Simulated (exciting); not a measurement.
# The Se K absorption edge of CdSe from the Bethe–Salpeter equation

Cadmoselite (CdSe), hexagonal, space group P6₃mc (No. 186), a = 4.300 Å and c = 7.020 Å. The absorbing Se atom has four Cd at 2.61 to 2.70 Å as nearest neighbours. The all-electron program exciting solved the Bethe–Salpeter equation for the Se K edge on PBE bands, with 38 empty bands on 4 × 4 × 2 k-points and a Lorentzian half width of 1.17 eV. One curve leaves out the interaction between the excited electron and the core hole.

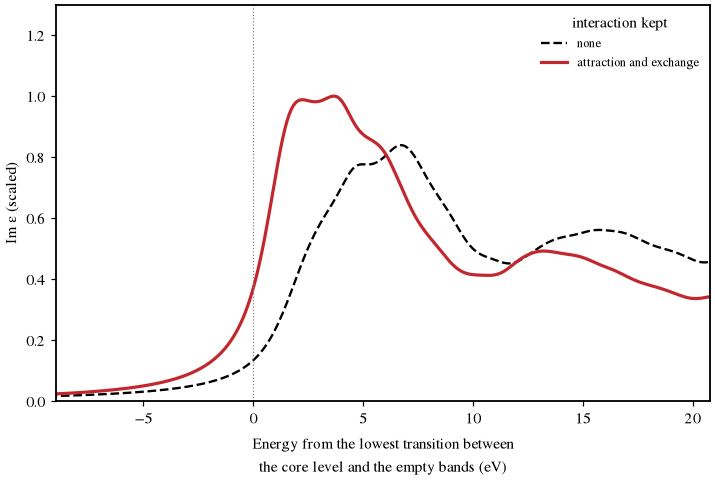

In the range drawn the curve without any interaction is highest at 6.7 eV, the one with the full interaction at 2.2 and 3.7 eV. Of the absorption drawn, the part below 3 eV rises from 12 to 25 %: the attraction between the electron and the hole moves weight down. The first bright line lies 0.7 eV above the plot's zero but 0.6 eV below the lowest transition that this mesh of k-points holds: the core hole attracts the electron, but whether it binds it this run doesn't tell. On 32 k-points such energies aren't converged. Fine structure above the first lines is partly a ripple of the mesh. The computed onset is no measured edge energy, so only energy differences are shown.

Wall times in the study that this comes from, which may hold more runs than are used here (exciting, PBE, LAPW, CdSe, 4 atoms, k-mesh 4×4×2), on shared hosts:

| run | empty bands | hardware | runs | wall time |
| --- | --- | --- | --- | --- |
| SCF | – | 4 MPI ranks of Intel Xeon at 2.70GHz | 2 | 40 to 52 s each |
| core-level BSE | 38 | 4 MPI ranks of Intel Xeon at 2.70GHz | 1 | 20 min |
| independent-particle core spectrum, from stored matrix elements | 38 | 4 threads of Intel Xeon at 2.70GHz | 1 | 3 s |

Each time is that of one step. Some steps read the files of earlier runs, which need not all be listed here.
